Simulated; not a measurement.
# Charge state +2 of Ru_Al in AlN (F-43m)

Aim: the structure, spin and electronic states of Ru_Al in AlN (F-43m) with charge +2. The model is a cell of 54 host atoms with 1 Al taken out and 1 Ru put in.

Calculated with an electronic-structure code; plane-wave PAW DFT, r2SCAN; relaxation and single points of a defect supercell at fixed charge in a uniform background.

**1. Starting point**

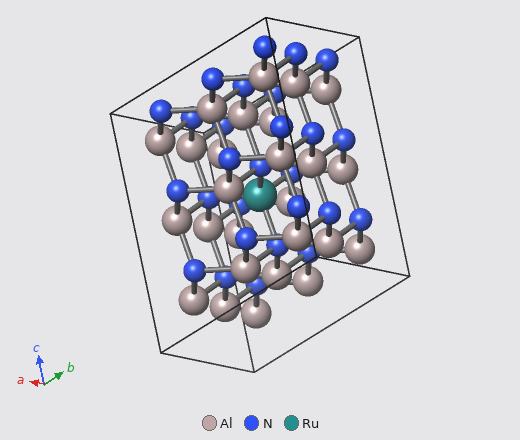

The starting structure, seen slightly off an axis (aluminium light grey, nitrogen blue, ruthenium teal).

The cell holds 54 atoms: 26 Al, 27 N and 1 Ru. Cell: a = 9.269 Å, b = 9.269 Å, c = 9.269 Å, α = 60.0°, β = 60.0°, γ = 60.0°. It derives from AlN (space group F-43m). Nearest the centre at fractional (0.333, 0.667, 0.667): Ru35 at 0.00 Å, N34 at 1.89 Å, N30 at 1.89 Å, N18 at 1.89 Å, N36 at 1.89 Å, Al23 at 3.09 Å, Al31 at 3.09 Å, Al5 at 3.09 Å. The cell carries charge +2.

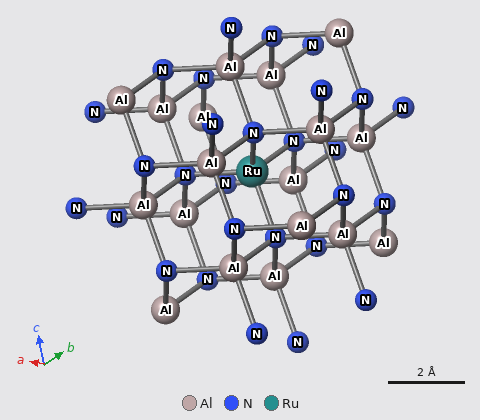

The atoms within 5 Å of the centre.

As a file:

```xyz
54
Lattice="0.0000 6.5542 6.5542 6.5542 0.0000 6.5542 6.5542 6.5542 0.0000" Properties=species:S:1:pos:R:3 pbc="T T T"
Al    0.0000    0.0000    0.0000
N     1.0924    1.0924    1.0924
Al    2.1847    2.1847    0.0000
N     3.2771    3.2771    1.0924
Al    4.3695    4.3695    0.0000
N     5.4618    5.4618    1.0924
Al    2.1847    0.0000    2.1847
N     3.2771    1.0924    3.2771
Al    4.3695    2.1847    2.1847
N     5.4618    3.2771    3.2771
Al    6.5542    4.3695    2.1847
N     7.6466    5.4618    3.2771
Al    4.3695    0.0000    4.3695
N     5.4618    1.0924    5.4618
Al    6.5542    2.1847    4.3695
N     7.6466    3.2771    5.4618
Al    8.7389    4.3695    4.3695
N     9.8313    5.4618    5.4618
Al    0.0000    2.1847    2.1847
N     1.0924    3.2771    3.2771
Al    2.1847    4.3695    2.1847
N     3.2771    5.4618    3.2771
Al    4.3695    6.5542    2.1847
N     5.4618    7.6466    3.2771
Al    2.1847    2.1847    4.3695
N     3.2771    3.2771    5.4618
Al    4.3695    4.3695    4.3695
N     5.4618    5.4618    5.4618
Al    6.5542    6.5542    4.3695
N     7.6466    7.6466    5.4618
Al    4.3695    2.1847    6.5542
N     5.4618    3.2771    7.6466
Al    6.5542    4.3695    6.5542
N     7.6466    5.4618    7.6466
Ru    8.7389    6.5542    6.5542
N     9.8313    7.6466    7.6466
Al    0.0000    4.3695    4.3695
N     1.0924    5.4618    5.4618
Al    2.1847    6.5542    4.3695
N     3.2771    7.6466    5.4618
Al    4.3695    8.7389    4.3695
N     5.4618    9.8313    5.4618
Al    2.1847    4.3695    6.5542
N     3.2771    5.4618    7.6466
Al    4.3695    6.5542    6.5542
N     5.4618    7.6466    7.6466
Al    6.5542    8.7389    6.5542
N     7.6466    9.8313    7.6466
Al    4.3695    4.3695    8.7389
N     5.4618    5.4618    9.8313
Al    6.5542    6.5542    8.7389
N     7.6466    7.6466    9.8313
Al    8.7389    8.7389    8.7389
N     9.8313    9.8313    9.8313
```

The host's dielectric constants go in as inputs: 4.64 for the electrons alone, 8.51 with the ions, computed on the host (DFPT, PBEsol, on the r2SCAN cell), and a cell off the functional's own equilibrium shifts the ionic part.

The cell's shortest repeat is 9.3 Å.

The run is spin-polarised, with the moment locked to 1 μB.

**2. Geometry, r2SCAN**

Random displacements of about 0.05 Å break the site symmetry at the start, so that the relaxation can reach a distorted minimum if there is one. Forces are taken at one point at (¼, ¼, ¼). The cell holds 2 electrons fewer than the neutral one, with a uniform background that keeps it neutral on the whole. The electron count is odd, so at least one spin is unpaired; this run locks the moment at 1 μB.

qp2_M1.relax/input.yaml reads:

```yaml
crystal:
  lattice:
    - [0.0, 6.55418986, 6.55418986]
    - [6.55418986, 0.0, 6.55418986]
    - [6.55418986, 6.55418986, 0.0]
  atoms:
    - { symbol: Al, position: [0.0, 0.0, 0.0] }
    - { symbol: "N", position: [0.08333333, 0.08333333, 0.08333333] }
    - { symbol: Al, position: [0.0, 0.0, 0.33333333] }
    - { symbol: "N", position: [0.08333333, 0.08333333, 0.41666667] }
    - { symbol: Al, position: [0.0, 0.0, 0.66666667] }
    - { symbol: "N", position: [0.08333333, 0.08333333, 0.75] }
    - { symbol: Al, position: [0.0, 0.33333333, 0.0] }
    - { symbol: "N", position: [0.08333333, 0.41666667, 0.08333333] }
    - { symbol: Al, position: [0.0, 0.33333333, 0.33333333] }
    - { symbol: "N", position: [0.08333333, 0.41666667, 0.41666667] }
    - { symbol: Al, position: [0.0, 0.33333333, 0.66666667] }
    - { symbol: "N", position: [0.08333333, 0.41666667, 0.75] }
    - { symbol: Al, position: [0.0, 0.66666667, 0.0] }
    - { symbol: "N", position: [0.08333333, 0.75, 0.08333333] }
    - { symbol: Al, position: [0.0, 0.66666667, 0.33333333] }
    - { symbol: "N", position: [0.08333333, 0.75, 0.41666667] }
    - { symbol: Al, position: [0.0, 0.66666667, 0.66666667] }
    - { symbol: "N", position: [0.08333333, 0.75, 0.75] }
    - { symbol: Al, position: [0.33333333, 0.0, 0.0] }
    - { symbol: "N", position: [0.41666667, 0.08333333, 0.08333333] }
    - { symbol: Al, position: [0.33333333, 0.0, 0.33333333] }
    - { symbol: "N", position: [0.41666667, 0.08333333, 0.41666667] }
    - { symbol: Al, position: [0.33333333, 0.0, 0.66666667] }
    - { symbol: "N", position: [0.41666667, 0.08333333, 0.75] }
    - { symbol: Al, position: [0.33333333, 0.33333333, 0.0] }
    - { symbol: "N", position: [0.41666667, 0.41666667, 0.08333333] }
    - { symbol: Al, position: [0.33333333, 0.33333333, 0.33333333] }
    - { symbol: "N", position: [0.41666667, 0.41666667, 0.41666667] }
    - { symbol: Al, position: [0.33333333, 0.33333333, 0.66666667] }
    - { symbol: "N", position: [0.41666667, 0.41666667, 0.75] }
    - { symbol: Al, position: [0.33333333, 0.66666667, 0.0] }
    - { symbol: "N", position: [0.41666667, 0.75, 0.08333333] }
    - { symbol: Al, position: [0.33333333, 0.66666667, 0.33333333] }
    - { symbol: "N", position: [0.41666667, 0.75, 0.41666667] }
    - { symbol: Ru, position: [0.33333333, 0.66666667, 0.66666667], spin: 1.0 }
    - { symbol: "N", position: [0.41666667, 0.75, 0.75] }
    - { symbol: Al, position: [0.66666667, 0.0, 0.0] }
    - { symbol: "N", position: [0.75, 0.08333333, 0.08333333] }
    - { symbol: Al, position: [0.66666667, 0.0, 0.33333333] }
    - { symbol: "N", position: [0.75, 0.08333333, 0.41666667] }
    - { symbol: Al, position: [0.66666667, 0.0, 0.66666667] }
    - { symbol: "N", position: [0.75, 0.08333333, 0.75] }
    - { symbol: Al, position: [0.66666667, 0.33333333, 0.0] }
    - { symbol: "N", position: [0.75, 0.41666667, 0.08333333] }
    - { symbol: Al, position: [0.66666667, 0.33333333, 0.33333333] }
    - { symbol: "N", position: [0.75, 0.41666667, 0.41666667] }
    - { symbol: Al, position: [0.66666667, 0.33333333, 0.66666667] }
    - { symbol: "N", position: [0.75, 0.41666667, 0.75] }
    - { symbol: Al, position: [0.66666667, 0.66666667, 0.0] }
    - { symbol: "N", position: [0.75, 0.75, 0.08333333] }
    - { symbol: Al, position: [0.66666667, 0.66666667, 0.33333333] }
    - { symbol: "N", position: [0.75, 0.75, 0.41666667] }
    - { symbol: Al, position: [0.66666667, 0.66666667, 0.66666667] }
    - { symbol: "N", position: [0.75, 0.75, 0.75] }
  host:
    repeats: [3, 3, 3]
    atoms:
      - { symbol: Al, position: [0.0, 0.0, 0.0] }
      - { symbol: "N", position: [0.25, 0.25, 0.25] }
total_charge: 2
basis:
  ecutwfc: 500
  xc_grid: 2
hamiltonian:
  xc: r2scan
  pseudopotentials: { kind: paw, paw: { folder: soft_1 } }
kpoints:
  mp_grid: { grid: [1, 1, 1], shift: [0.25, 0.25, 0.25] }
magnetization:
  spin_polarized: true
  initial_magnetization: 1
  spin_locking: { lock_magnetization: hard }
scf:
  occupations: { method: fixed }
  max_iter: 100
output:
  forces: true
  charged_corrections:
    epsilon: 4.64
    static_epsilon: 8.51
    defect_position: [0.333333, 0.666667, 0.666667]
relax:
  f_tol: 0.02
  max_steps: 80
  random_displacement: { amplitude: 0.05, seed: 7769 }
checkpoint:
  write: "../qp2_M1.relax.run"
  compress: false
  write_wavefunctions: true
  write_every: 100000
```

Command:

```sh
dft run input.yaml --threads 4 --pin off --max-ram 7536MiB --backend cpu --events-out ev --progress --plain --runs-dir out
```

Numbers of over 12 decimals in the logs are rounded to 6 here.

Log:

```text
[... repeated set-up lines and file paths are left out, and long positions are rounded to six places ...]
Warning: This run holds its total moment fixed (magnetization.spin_locking.lock_magnetization: hard) and mixes its density by anderson or broyden (scf.mixing.algorithm, typed or taken by auto). [...]
Engine: dft, aarch64-unknown-linux-gnu
Pseudopotentials: kind: paw
Pseudopotential: Al, paw, valence charge 3, recommended cutoff 500 eV (meta_gga), soft_1/Al.paw
Pseudopotential: N, paw, valence charge 5, recommended cutoff 500 eV (meta_gga), soft_1/N.paw
Pseudopotential: Ru, paw, valence charge 16, recommended cutoff 500 eV (meta_gga), soft_1/Ru.paw
Functional definition: r2SCAN
  parameter k0 = 0.174
  parameter k1 = 0.065
  parameter a1 = 4.9479
  exchange = r2scan_x(k0 = k0, k1 = k1, a1 = a1)
  correlation = r2scan_c
Crystal: 54 atoms, lattice volume = 563.102 Å³
Basis set: ecut = 500 eV, 14331 PW (Γ), exchange–correlation on 144×144×144 points (8 copies of the dense FFT grid, shifted against one another)
Bands: 168, of which v1, the nominal top of the filled ones, is band 114 counted from 1 (113 counted from 0)
Symmetry: 1 space group operations
k-points: 1
Non-local potential: Al, projectors of the file, l = 0: 2, l = 1: 2, l = 2: 1
Non-local potential: N, projectors of the file, l = 0: 2, l = 1: 2, l = 2: 1
Non-local potential: Ru, projectors of the file, l = 0: 3, l = 1: 2, l = 2: 2, l = 3: 1
PAW form: soft (Blöchl's): semilocal exchange-correlation on the pseudo side does not see the compensation charge
PAW frozen core: Al, regenerated for the run's functional (the file was generated under x = pbe(κ = 0.804, μ = 0.219515), c = pbe(β = 0.066725))
PAW frozen core: N, regenerated for the run's functional (the file was generated under x = pbe(κ = 0.804, μ = 0.219515), c = pbe(β = 0.066725))
PAW frozen core: Ru, regenerated for the run's functional (the file was generated under x = pbe(κ = 0.804, μ = 0.219515), c = pbe(β = 0.066725))
PAW one-centre angular grid: Al, 302 points (default); XC on 160 Gauss nodes
PAW one-centre angular grid: N, 302 points (default); XC on 160 Gauss nodes
PAW one-centre angular grid: Ru, 590 points (default); XC on 160 Gauss nodes
Initial density: superposition of atomic densities (chi_scale 0.1, normalization cell, long waves kept (reshape's long-wave potential 0.03 eV rms))
Starting moments: Σ|m| = 1 μB on 1 of 54 sites
Initial wavefunctions: pseudopotential atomic-orbital guess
Functional: x = r2scan, c = r2scan; τ floored in thin density (d = 2e-4 eV/Å³)
SCF iter   1: F=—  HF=-30461.512887 eV  |F-HF|=—  |Δ(HF+E_count)|=         —  Δρ=7.57e-2 (↑7.57e-2 ↓7.51e-2)  dr2=1.62e2  dr2_τ=4.14e0  dr2_m=2.70e-1  M=1.000 μB ∫|m|=1.123 μB  β_m=1.20  ethr=3.10e-3  ⟨swp⟩=5.0  Hψ=1065  notcnv=0  defer=102
preconditioner: auto → Resta (q_TF=auto, 2.345 Å⁻¹)  ε∞=3.4  [insulator: Δε(μ)=0.025 eV  Ē_g=14.990 eV  n_scr=112 (ndim 8)  ℏωp=23.2 eV  f_vac=0.000  ε∞_Penn≈3.4]
spin=Collinear: Resta preconditioning applied to the charge; magnetization (m = ρ↑ − ρ↓) channel mixes plain (no charge-response kernel on spin).
SCF iter   2: F=—  HF=-30429.500195 eV  |F-HF|=—  |Δ(HF+E_count)|=    3.20e1  Δρ=3.71e-2 (↑3.71e-2 ↓3.68e-2)  dr2=3.81e1  dr2_τ=5.04e-1  dr2_m=1.15e-2  M=1.000 μB ∫|m|=1.173 μB  β_m=1.20  ethr=3.10e-3  ⟨swp⟩=3.0  Hψ=596  notcnv=0  defer=103  κ⁻¹=1.0e0(r=1)
SCF iter   3: F=—  HF=-30424.847918 eV  |F-HF|=—  |Δ(HF+E_count)|=    4.65e0  Δρ=1.96e-2 (↑1.93e-2 ↓1.96e-2)  dr2=6.55e0  dr2_τ=7.22e-2  dr2_m=3.12e-3  M=1.000 μB ∫|m|=1.188 μB  β_m=1.20  ethr=3.10e-3  ⟨swp⟩=2.0  Hψ=568  notcnv=0  defer=102  κ⁻¹=8.5e-2(r=2)
SCF iter   4: F=—  HF=-30425.296685 eV  |F-HF|=—  |Δ(HF+E_count)|=   4.49e-1  Δρ=1.25e-2 (↑1.25e-2 ↓1.25e-2)  dr2=1.87e0  dr2_τ=2.59e-2  dr2_m=1.27e-3  M=1.000 μB ∫|m|=1.178 μB  β_m=1.20  ethr=2.89e-3  ⟨swp⟩=3.0  Hψ=584  notcnv=0  defer=102  κ⁻¹=8.6e-3(r=3)
SCF iter   5: F=—  HF=-30425.446944 eV  |F-HF|=—  |Δ(HF+E_count)|=   1.50e-1  Δρ=5.77e-3 (↑5.68e-3 ↓5.77e-3)  dr2=3.75e-1  dr2_τ=9.08e-3  dr2_m=1.43e-3  M=1.000 μB ∫|m|=1.162 μB  β_m=1.20  ethr=8.26e-4  ⟨swp⟩=2.0  Hψ=242  notcnv=0  defer=105  κ⁻¹=3.7e-3(r=4)
SCF iter   6: F=—  HF=-30425.488828 eV  |F-HF|=—  |Δ(HF+E_count)|=   4.19e-2  Δρ=1.26e-3 (↑1.14e-3 ↓1.26e-3)  dr2=1.86e-2  dr2_τ=3.76e-4  dr2_m=1.09e-4  M=1.000 μB ∫|m|=1.152 μB  β_m=1.20  ethr=1.65e-4  ⟨swp⟩=3.0  Hψ=436  notcnv=0  defer=105  κ⁻¹=2.8e-4(r=5)
SCF iter   7: F=—  HF=-30425.491710 eV  |F-HF|=—  |Δ(HF+E_count)|=   2.88e-3  Δρ=7.69e-4 (↑7.57e-4 ↓7.69e-4)  dr2=6.27e-3  dr2_τ=1.19e-4  dr2_m=1.49e-5  M=1.000 μB ∫|m|=1.152 μB  β_m=1.20  ethr=8.19e-6  ⟨swp⟩=2.0  Hψ=406  notcnv=0  defer=105  κ⁻¹=4.6e-5(r=6)
SCF iter   8: F=—  HF=-30425.492834 eV  |F-HF|=—  |Δ(HF+E_count)|=   1.12e-3  Δρ=3.58e-4 (↑3.58e-4 ↓3.40e-4)  dr2=1.47e-3  dr2_τ=2.17e-5  dr2_m=8.03e-6  M=1.000 μB ∫|m|=1.151 μB  β_m=1.20  ethr=2.76e-6  ⟨swp⟩=2.0  Hψ=564  notcnv=0  defer=105  κ⁻¹=4.1e-6(r=7)
SCF iter   9: F=—  HF=-30425.493384 eV  |F-HF|=—  |Δ(HF+E_count)|=   5.50e-4  Δρ=2.65e-4 (↑1.05e-4 ↓2.65e-4)  dr2=3.15e-4  dr2_τ=8.39e-6  dr2_m=6.15e-5  M=1.000 μB ∫|m|=1.151 μB  β_m=1.20  ethr=6.46e-7  ⟨swp⟩=2.0  Hψ=467  notcnv=0  defer=105  κ⁻¹=1.2e-6(r=8)
[...]
relax step   8: F+E_penalty+E_count = -30427.76102139 eV  Δ(F+E_penalty+E_count) = -1.351e-4 eV  max|allowed force component| = 7.717e-3 eV/Å  Δτ_max = 0.0029 Å  (9 SCF iters, accepted)
[...]
relax step   9: F+E_penalty+E_count = -30427.76104035 eV  Δ(F+E_penalty+E_count) = -1.895e-5 eV  max|allowed force component| = 2.726e-3 eV/Å  Δτ_max = 0.0009 Å  (8 SCF iters, accepted)
NSCF: frozen V_eff on 1 k-points
the band table was solved once a step of the walk had ended and its energy, with any forces and stress, was formed, with the checks that follow a solve (1915 applications of the Hamiltonian). They found nothing against the state; [...]
iter 1 solved again at ethr=1.92e-11 eV; its pass at ethr=3.10e-3 eV (dr2=4.36e-8 eV) is discarded
SCF iter   1: F=—  HF=-30427.761040 eV  |F-HF|=—  |Δ(HF+E_count)|=         —  Δρ=1.97e-6 (↑1.94e-6 ↓1.97e-6)  dr2=4.36e-8  dr2_τ=6.73e-10  dr2_m=2.46e-10  M=1.000 μB ∫|m|=1.151 μB  β_m=1.20  ethr=1.92e-11  ⟨swp⟩=1.0  Hψ=940  notcnv=0
SCF iter   2: F=-30427.761040 eV  HF=-30427.761040 eV  |F-HF|=6.66e-9  |Δ(HF+E_count)|=   5.37e-9  Δρ=1.40e-6 (↑1.40e-6 ↓1.39e-6)  dr2=2.30e-8  dr2_τ=2.73e-10  dr2_m=3.37e-11  M=1.000 μB ∫|m|=1.151 μB  ethr=1.92e-11  ⟨swp⟩=3.0  Hψ=685  notcnv=0
SCF 10 converged in 2 iterations: F = -30427.761040 eV  dr2 = 2.30e-8
NSCF: frozen V_eff on 1 k-points
the band table was solved once a step of the walk had ended and its energy, with any forces and stress, was formed, with the checks that follow a solve (1312 applications of the Hamiltonian). They found nothing against the state; [...]
SCF converged after 2 iterations
Stability not checked: this state was not tested for a lower state beside it, because the mixer in use, unlike msr1, does not test its closes by its own steps (another_mixer; see scf.mixing.algorithm and scf.lower_state_search)
Magnetization: 1.0000 μB (114.0000 up, 113.0000 down)
Absolute magnetization: 1.1550 μB (∫|ρ↑−ρ↓|, with the PAW one-centre terms)
Spin contamination: 0.0046 ħ² per cell (⟨S²⟩ above its minimum at these occupations)
Per-site moments (μB) at R_I (Å): [(-3.4658038794488903e-6, 0.777396), (-9.9865952936946e-5, 0.774657), (2.744410572653645e-6, 0.777097), [... 51 left out ...]
Free energy (F): -30427.761040 eV
Harris-Foulkes:  -30427.761040 eV  (|F-HF|=6.66e-9)
Internal energy: -30427.761040 eV  (E = F + TS)
E sigma→0 (E₀):  -30427.761040 eV
Fermi energy:    8.157716 (↑ 7.903162, ↓ 8.157716) eV
--- Per-component energies (eV) ---
  E_band       = 34.233121
  E_kinetic    = 4665.483209
  E_local      = -8610.070290  (includes V_loc(G=0)·N_el)
  E_nonlocal   = 1578.388840
  E_hartree    = 3262.801235
  E_xc         = -2704.445859
  E_vxc        = -3356.093183  (∫ρ·V_xc dr)
  E_paw        = -19377.114567  (= ΣΔE_a)
  E_vpaw       = -952.617298  (= ΣTr[D̂ρ^β])
  E_aug_tail   = 0.000310  (compensation charges beyond the density's cutoff)
  E_vtau       = 183.538462  (kinetic-family band-sum trace: ∫τ·v_τ [+ j·A + Jᵃ·Aᵃ] dr)
  E_ewald      = -9240.131905
  E_core_change = -2.672012  (= ΣΔE_core)
  E_smearing   = -0.000000  (= −TS)
  E_closure    = -0.000000  (closes the sum)
  E_deformation_potential = 34.994602  (in the stress; not in F)
  Σ components = -30427.761040   (vs F -30427.761040, Δ=0.00e0)
--- Forces (eV/Å), atoms counted from 1 ---
  atom   1  Al    -0.00047360     0.00008475    -0.00012477
  atom   2  N     -0.00080415     0.00066178     0.00067184
  [... 2 atoms left out ...]
  atom   5  Al     0.00073919     0.00169813    -0.00037736
  [... 7 atoms left out ...]
  atom  13  Al     0.00100681     0.00067690    -0.00084243
  [... 4 atoms left out ...]
  atom  18  N     -0.00068528     0.00001391     0.00130751
  [... 4 atoms left out ...]
  atom  23  Al    -0.00092735     0.00241165    -0.00162818
  [... 6 atoms left out ...]
  atom  30  N     -0.00020625    -0.00054667     0.00045296
  atom  31  Al    -0.00035416     0.00075398     0.00022699
  [... 2 atoms left out ...]
  atom  34  N     -0.00049697    -0.00055779    -0.00080488
  atom  35  Ru    -0.00075690     0.00326759    -0.00060353
  atom  36  N      0.00195153    -0.00011430     0.00149445
  [... 16 atoms left out ...]
  atom  53  Al    -0.00021116     0.00217958     0.00045655
  [... 1 atom left out ...]
  max |Σ_I F_I| component: 2.94e-2 eV/Å
--- Charged-cell corrections in eV (Makov–Payne, q = +2.000 e, ε = 8.510) ---
  F (periodic)     = -30427.761040  (uncorrected; the corrections below are reported, never added to it)
  E_corr1          = +1.183667  (monopole, q²α_M/2εL)
  F Makov-Payne    = -30426.577373  (F + E_corr1; no measured alignment; for a localised charge, not one spread in a band: unchecked)
  no potential alignment in this run, which stands beside a crystal: run the host's input off dft write-host-input, and read the two finished runs by dft place-levels (neither reads a slab, a wire or a sheet, whose cell leaves a vacuum)
--- Band table (eV) ---
  k-point 0 ↑: bands = ["-68.1736", "-37.9838", "-37.2097", "-37.1921", [... 160 left out ...] "18.2543", "18.3585", "18.4105", "18.4252"]
  k-point 0 ↓: bands = ["-67.5392", "-36.8873", "-36.7492", "-36.7296", [... 160 left out ...] "18.2830", "18.3757", "18.4383", "18.4456"]
--- Relaxed structure (9 steps of the walk, 7 accepted, 0 SCFs on fresh bases) ---
  F+E_penalty+E_count = -30427.76104035 eV   max|allowed force component| = 2.726e-3 eV/Å
  atoms:
    - { symbol: Al, position: [-0.001952, 0.001627, 0.000766] }
    - { symbol: N, position: [0.082566, 0.084237, 0.083480] }
    [... 2 atoms left out ...]
    - { symbol: Al, position: [-0.003391, 0.010061, 0.663490] }
    [... 7 atoms left out ...]
    - { symbol: Al, position: [-0.004209, 0.665261, 0.007524] }
    [... 4 atoms left out ...]
    - { symbol: N, position: [0.078713, 0.753422, 0.748685] }
    [... 4 atoms left out ...]
    - { symbol: Al, position: [0.330253, 0.007319, 0.664379] }
    [... 6 atoms left out ...]
    - { symbol: N, position: [0.419086, 0.413650, 0.753244] }
    - { symbol: Al, position: [0.328689, 0.664393, 0.008170] }
    [... 2 atoms left out ...]
    - { symbol: N, position: [0.414516, 0.753432, 0.412908] }
    - { symbol: Ru, position: [0.331460, 0.665775, 0.665667] }
    - { symbol: N, position: [0.417419, 0.747550, 0.751543] }
    [... 16 atoms left out ...]
    - { symbol: Al, position: [0.674025, 0.664392, 0.662819] }
    [... 1 atom left out ...]
```

It took 3.8 min on 4 threads of Arm Neoverse V1, shared host; peak memory 1.9 GiB.

(Continued in part 2 of 2.)

[Logs are printed without paths, hosts, clocks, repeated set-up lines and the standing remarks that a program may print on its own settings, such as how far it seeks lower states.]

[Hosts, paths, dates, database ids (printed as entryN), source tags and the programs' standing remarks are cut or masked in the printed files.]

[A defect's name tells the site on which it was built; relaxed atoms can leave that site.]

[For some hosts the program warned that the k-mesh of the response run may be too coarse for force constants and the static dielectric constant; such warnings are not shown here.]
